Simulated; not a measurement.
# Single-point calculation, with input and output: C₃H₅B

The run: single-point calculation of C₃H₅B. Method and program: RKS wB97M-V/def2-TZVPP.

The geometry comes from this level: PBE0-D4/def2-TZVP.

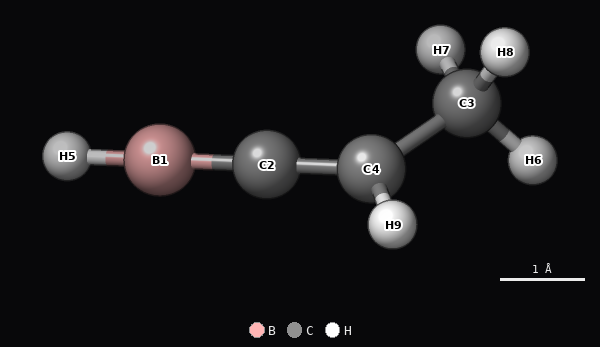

Figure 1. The structure as given in the input (ball-and-stick view, seen at a tilt; atoms are numbered from 1 in the order of the input). Bond lengths as drawn: B–C 1.35 Å, B–H 1.17 Å, C–C 1.32 to 1.49 Å and C–H 1.09 to 1.10 Å.

**Summary**

- outcome: converged
- total energy: −3865.4176 eV
- SCF solution under orbital rotations: stable
- hardware: 2 threads of Arm Neoverse V2, 23 GiB of memory available, shared host
- wall time: 8 s (CPU time 15 s)
- peak memory: 0.46 GiB

**The input**
```yaml
crystal:
  periodic: [false, false, false]
  atoms:
    - {symbol: B, position_ang: [-1.318701, 1.312287, -1.312662]}
    - {symbol: C, position_ang: [-0.663232, 0.508968, -0.444537]}
    - {symbol: C, position_ang: [1.444662, -0.258077, 0.658206]}
    - {symbol: C, position_ang: [-0.020533, -0.274725, 0.402277]}
    - {symbol: H, position_ang: [-1.888974, 2.007716, -2.064889]}
    - {symbol: H, position_ang: [1.873181, -1.243437, 0.443799]}
    - {symbol: H, position_ang: [1.948022, 0.495759, 0.055299]}
    - {symbol: H, position_ang: [1.637525, -0.066184, 1.719550]}
    - {symbol: H, position_ang: [-0.584067, -1.012110, 0.982202]}
basis:
  gaussian: {orbitals: def2-TZVPP}
hamiltonian: {xc: {name: wB97M-V}}
```

Launch command:
```bash
dft run in.yaml --threads 2 --pin off --events-out ev --progress --plain --max-ram 4352MiB
```

**Log**
```
Functional definition: wB97M-V
  name "wB97M-V"
  cite "Mardirossian & Head-Gordon, J. Chem. Phys. 144, 214110 (2016) doi:10.1063/1.4952647"
  cite "Becke, J. Chem. Phys. 107, 8554 (1997) doi:10.1063/1.475007"
  cite "Vydrov & Van Voorhis, J. Chem. Phys. 133, 244103 (2010) doi:10.1063/1.3521275"
  # Of w^i u^j: cxij and so on, Table III.
  parameter omega = 0.3/bohr
  parameter cx = 0.15
  parameter cx01 = 1.007
  parameter cx10 = 0.259
  parameter css00 = 0.443
  parameter css04 = -1.437
  parameter css10 = -4.535
  parameter css20 = -3.390
  parameter css43 = 4.278
  parameter cos00 = 1.000
  parameter cos10 = 1.358
  parameter cos20 = 2.924
  parameter cos21 = -8.812
  parameter cos60 = -1.390
  parameter cos61 = 9.142
  parameter b = 6.0
  parameter c = 0.01
  gx(w, u) = 1 - cx + cx01*u + cx10*w
  gss(w, u) = css00 + css04*u^4 + css10*w + css20*w^2 + css43*w^4*u^3
  gos(w, u) = cos00 + cos10*w + (cos20 + cos21*u)*w^2 + (cos60 + cos61*u)*w^6
  exchange = spin_sum(e_x_unif_sr(omega)*gx(b97_w, b97_u_x)) + cx*exact_x_sr(omega) + exact_x_lr(omega)
  correlation = spin_sum(e_c_pw_mod_same_spin*gss(b97_w, b97_u_same))
      + integral(e_c_pw_mod_opposite_spin*gos(b97_w_opposite, b97_u_opposite)) + vv10(b, c)
1004 factors; their error is unknown
268 factors; integrals over basis functions are off by at most 1.4e-5 eV
mean field evaluation 1: about -3859.6572 eV, gradient 4.9e1 eV
mean field evaluation 2: about -3860.5381 eV, gradient 4.4e1 eV
mean field evaluation 4: about -3865.4018 eV, gradient 2.5e0 eV
mean field evaluation 8: about -3865.4317 eV, gradient 1.4e-1 eV
mean field evaluation 16: about -3865.4176 eV, gradient 8.8e-5 eV
mean field -3865.41757383 eV, -142.0514757642 hartree, gradient 8.8e-5 eV, S^2 0.000000; 0 other end points of the search recorded, 0 dependent functions left out
reference -3865.41762567 eV, -142.0514776692 hartree; 14, 14 occupied and 180, 180 virtual orbitals, 1004 factors
Total energy: -3865.41762567 eV, -142.0514776692 hartree
```
